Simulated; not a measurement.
AlGaN$_{2}$: single-point calculation

AlGaN$_{2}$ (P3m1, 4 atoms in the cell), computed with DFT, LDA, plane waves, PAW, no spin polarisation.

The structure derives from a Materials Project entry.

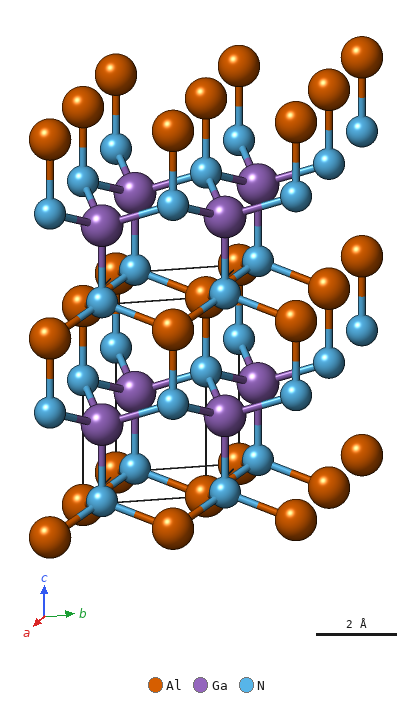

The structure (ball-and-stick view of the cell of the calculation, repeated 2 × 2 × 2, seen slightly off an axis).

## Input
```yaml
crystal:
  lattice:
    - [3.2096103369, 0.0, 0.0]
    - [-1.6048051684, 2.779604088, 0.0]
    - [0.0, 0.0, 5.1982952843]
  atoms:
    - { symbol: Al, position: [0.0, 0.0, 0.9992856418] }
    - { symbol: Ga, position: [0.6666666667, 0.3333333333, 0.4974861315] }
    - { symbol: "N", position: [0.6666666667, 0.3333333333, 0.112643966] }
    - { symbol: "N", position: [0.0, 0.0, 0.6269842706] }
kpoints:
  mp_grid: { grid: [12, 12, 6] }
hamiltonian:
  xc: lda
scf:
  occupations: { method: gaussian, width: 0.02 }
  mixing: { preconditioner: resta }
output:
  forces: true
  eigenvalues: true
  stress: true
```

Launched with:
```bash
dft run input.yaml --threads 1 --pin off --max-ram 2560MiB --backend cpu --events-out ev --progress --plain --runs-dir out
```

## The program's output
```
Engine: dft, aarch64-unknown-linux-gnu
Pseudopotentials: kind: paw
Pseudopotential: Al, paw, valence charge 3, recommended cutoff 420 eV (normal), Al.paw
Pseudopotential: Ga, paw, valence charge 13, recommended cutoff 420 eV (normal), Ga.paw
Pseudopotential: N, paw, valence charge 5, recommended cutoff 420 eV (normal), N.paw
Functional definition: SPW92
  exchange = slater_x
  correlation = pw_c
Crystal: 4 atoms, lattice volume = 46.376 Å³
Basis set: ecut = 420 eV, 941 PW (Γ)
Bands: 17, of which v1, the nominal top of the filled ones, is band 13 counted from 1 (12 counted from 0)
Symmetry: 6 space group operations
Space group: P3m1 (ITA 156), of the structure as read, at distance tolerance 3.6e-5 Å
k-points: 100 of 864 (time reversal used)
Non-local potential: Al, projectors of the file, l = 0: 2, l = 1: 2, l = 2: 1
Non-local potential: Ga, projectors of the file, l = 0: 2, l = 1: 2, l = 2: 3, l = 3: 1
Non-local potential: N, projectors of the file, l = 0: 2, l = 1: 2, l = 2: 1
PAW form: soft (Blöchl's): semilocal exchange-correlation on the pseudo side does not see the compensation charge
PAW frozen core: Al, regenerated for the run's functional, and the local potential with it (the file was generated under x = pbe(κ = 0.804, μ = 0.2195149727645171), c = pbe(β = 0.06672455060314922))
PAW frozen core: Ga, regenerated for the run's functional, and the local potential with it (the file was generated under x = pbe(κ = 0.804, μ = 0.2195149727645171), c = pbe(β = 0.06672455060314922))
PAW frozen core: N, regenerated for the run's functional, and the local potential with it (the file was generated under x = pbe(κ = 0.804, μ = 0.2195149727645171), c = pbe(β = 0.06672455060314922))
PAW one-centre angular grid: Al, 110 points (default); XC on 64 Gauss nodes
PAW one-centre angular grid: Ga, 590 points (default); XC on 64 Gauss nodes
PAW one-centre angular grid: N, 110 points (default); XC on 64 Gauss nodes
Initial density: superposition of atomic densities (neutral atoms: chi_scale 0, normalization atom), corrected by the library's trained network
Initial wavefunctions: pseudopotential atomic-orbital guess
Functional: x = slater, c = lda
SCF iter   1: F=—  HF=-4971.752904 eV  |F-HF|=—  |Δ(HF+E_count)|=         —  Δρ=1.18e-2  dr2=7.10e-2  ethr=1.77e-3  ⟨swp⟩=6.0  Hψ=8741  notcnv=0
preconditioner: resta → Resta (q_TF=auto, 2.477 Å⁻¹)  ε∞=4.4, the Penn estimate 4.3872713042703575  [insulator: Δε(μ)=2.380 eV  Ē_g=15.107 eV  σ=0.020 eV  W_gap=1.00  ℏωp=27.8 eV]
SCF iter   2: F=—  HF=-4971.733578 eV  |F-HF|=—  |Δ(HF+E_count)|=   1.93e-2  Δρ=3.43e-3  dr2=3.38e-3  ethr=2.73e-4  ⟨swp⟩=2.5  Hψ=3299  notcnv=0
SCF iter   3: F=—  HF=-4971.732569 eV  |F-HF|=—  |Δ(HF+E_count)|=   1.01e-3  Δρ=1.59e-3  dr2=9.29e-4  ethr=1.30e-5  ⟨swp⟩=1.1  Hψ=1711  notcnv=0
SCF iter   4: F=—  HF=-4971.732215 eV  |F-HF|=—  |Δ(HF+E_count)|=   3.54e-4  Δρ=2.33e-4  dr2=2.63e-5  ethr=3.57e-6  ⟨swp⟩=2.2  Hψ=2606  notcnv=0
SCF iter   5: F=—  HF=-4971.732208 eV  |F-HF|=—  |Δ(HF+E_count)|=   6.73e-6  Δρ=1.21e-4  dr2=8.61e-6  ethr=1.01e-7  ⟨swp⟩=2.0  Hψ=2994  notcnv=0
SCF iter   6: F=—  HF=-4971.732205 eV  |F-HF|=—  |Δ(HF+E_count)|=   3.44e-6  Δρ=4.06e-5  dr2=1.43e-6  ethr=3.31e-8  ⟨swp⟩=2.3  Hψ=2934  notcnv=0
SCF iter   7: F=—  HF=-4971.732204 eV  |F-HF|=—  |Δ(HF+E_count)|=   3.41e-7  Δρ=1.97e-5  dr2=1.67e-7  ethr=5.50e-9  ⟨swp⟩=2.0  Hψ=2111  notcnv=0
SCF iter   8: F=-4971.732204 eV  HF=-4971.732204 eV  |F-HF|=1.01e-9  |Δ(HF+E_count)|=   7.38e-8  Δρ=3.20e-6  dr2=4.20e-9  ethr=3.85e-10  ⟨swp⟩=4.0  Hψ=6003  notcnv=0
SCF 1 converged in 8 iterations: F = -4971.732204 eV  dr2 = 4.20e-9
  greatest PAW one-centre occupation: 0.996 electrons in one spin orbital (limit 2), on the Ga atom at site 1 (counted from 0), in its partial waves of l = 2
SCF converged after 8 iterations
Free energy (F): -4971.732204 eV
Harris-Foulkes:  -4971.732204 eV  (|F-HF|=1.01e-9)
Internal energy: -4971.732204 eV  (E = F + TS)
E sigma→0 (E₀):  -4971.732204 eV
Fermi energy:    8.656453 eV
--- Per-component energies (eV) ---
  E_band       = -24.223935
  E_kinetic    = 400.400262
  E_local      = -2610.737395  (includes V_loc(G=0)·N_el)
  E_nonlocal   = 534.213844
  E_hartree    = 1178.434930
  E_xc         = -226.544529
  E_vxc        = -239.417839  (∫ρ·V_xc dr)
  E_paw        = -2596.650043  (= ΣΔE_a)
  E_vpaw       = -465.550972  (= ΣTr[D̂ρ^β])
  E_aug_tail   = 0.000135  (compensation charges beyond the density's cutoff)
  E_ewald      = -1652.793692
  E_core_change = 1.944285  (= ΣΔE_core)
  E_smearing   = -0.000000  (= −TS)
  E_closure    = -0.000000  (closes the sum)
  Σ components = -4971.732204   (vs F -4971.732204, Δ=0.00e0)
--- Forces (eV/Å), atoms counted from 1 ---
  atom   1  Al     0.00000000     0.00000000    -0.01346192
  atom   2  Ga     0.00000000    -0.00000000     0.01304337
  atom   3  N      0.00000000    -0.00000000     0.03828119
  atom   4  N     -0.00000000     0.00000000    -0.03781772
  max |Σ_I F_I| component: 4.49e-5 eV/Å
--- Stress (GPa, compression-positive) ---
      -15.010583       0.000000       0.000000
        0.000000     -15.010583      -0.000000
        0.000000      -0.000000     -14.528019
  P = ⅓ Tr σ = -14.8497 GPa (-148.497 kbar)
--- Band table (eV; the first three rows and the last of 100) ---
  k-point 0: bands = ["-7.6479", "-6.6738", "-5.8414", "-5.8414", "-5.6161", "-5.6161", "-4.6138", "1.1234", "6.4195", "6.4195", "7.3432", "7.4248", "7.4248", "9.8880", "12.4499", "16.6400", "17.4149"]
  k-point 1: bands = ["-7.5718", "-6.6808", "-5.8414", "-5.8414", "-5.6164", "-5.6164", "-4.8149", "1.5146", "6.4611", "6.4611", "6.6764", "7.3803", "7.3803", "10.4499", "12.5187", "16.4653", "17.4038"]
  k-point 2: bands = ["-7.3858", "-6.7063", "-5.8414", "-5.8414", "-5.6168", "-5.6168", "-5.2088", "2.4854", "5.4172", "6.5594", "6.5594", "7.2742", "7.2742", "11.3611", "12.6362", "16.0958", "16.9640"]
  k-point 99: bands = ["-6.8668", "-6.0990", "-5.7586", "-5.6767", "-5.6352", "-4.6885", "-3.7829", "1.5052", "2.6306", "3.4934", "3.7127", "6.2211", "6.3974", "13.5156", "14.1453", "14.3332", "14.7861"]
```

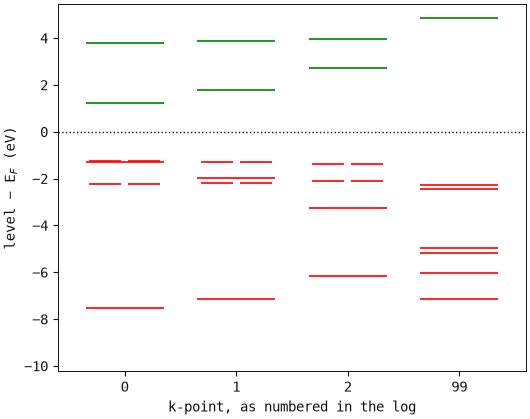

Kohn–Sham levels near the Fermi level (dotted) at the few k-points that the log prints; levels within 0.02 eV of each other stand side by side. Among these points the highest filled and lowest empty levels are 2.46 eV apart, which is the gap on the mesh.

## Results in brief

| quantity | value |
| --- | --- |
| outcome | converged |
| space group (tolerance 0.01 Å) | P3m1 (156) |
| electrons treated | 26 |
| free energy | −4971.7322 eV |
| Fermi energy | 8.656 eV |
| gap on the k-point mesh | 2.46 eV |
| pressure | −14.85 GPa |
| largest force (length of the vector) | 0.038 eV/Å |
| hardware | 1 thread of Arm Neoverse V2, 128 GiB of memory available, shared host |
| wall time | 7.3 s |
| peak memory | 0.36 GiB |

Settings chosen away from the usual ones: hamiltonian.xc set to lda (from pbesol); scf.mixing.preconditioner set to resta; basis.ecutwfc removed. The cell is under a tension of 14.8 GPa at this level, so it is not at its equilibrium volume.
